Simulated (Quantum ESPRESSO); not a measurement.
# Electron bands of BaTiO₃

BaTiO₃ in the tetragonal space group P4mm, a = 3.990 Å and c = 4.023 Å. These bands were calculated in Quantum ESPRESSO with the PBE functional and spin–orbit coupling (a plane-wave cutoff of 1034 eV). Dots are the computed points. Zero is the top of the valence band.

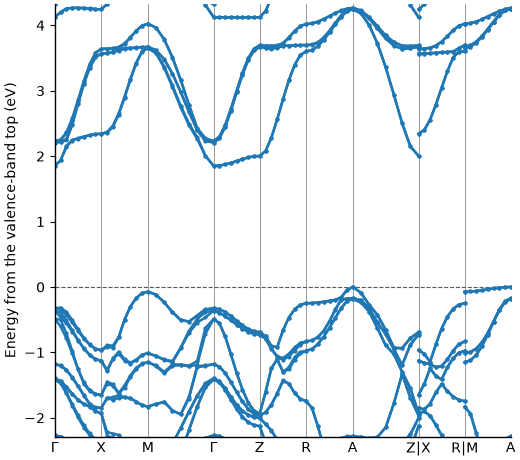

## Read from the plot

1. Where on the path does the valence band peak?
2. Where is the bottom of the conduction band?
3. Is the gap on this path direct, and how large is it?

## Answers

1. At A.
2. At Γ.
3. Indirect, 1.85 eV; the smallest vertical gap is 2.18 eV.

PBE as a rule gives too small a gap, so the measured one is probably larger.

Wall times in the study that this comes from, which may hold more runs than are used here (Quantum ESPRESSO's pw.x, PBE, spin-orbit, BaTiO3, 5 atoms, cutoff 76 Ry), all on 4 MPI ranks of Arm Neoverse V1, shared host:

| run | k-mesh | wall time |
| --- | --- | --- |
| SCF | 6×6×6 | 2.3 min |
| bands at fixed density | – | 64 s |

Each time is that of one step. Some steps read the files of earlier runs, which need not all be listed here.

[This study's Quantum ESPRESSO runs used version 7.5.]
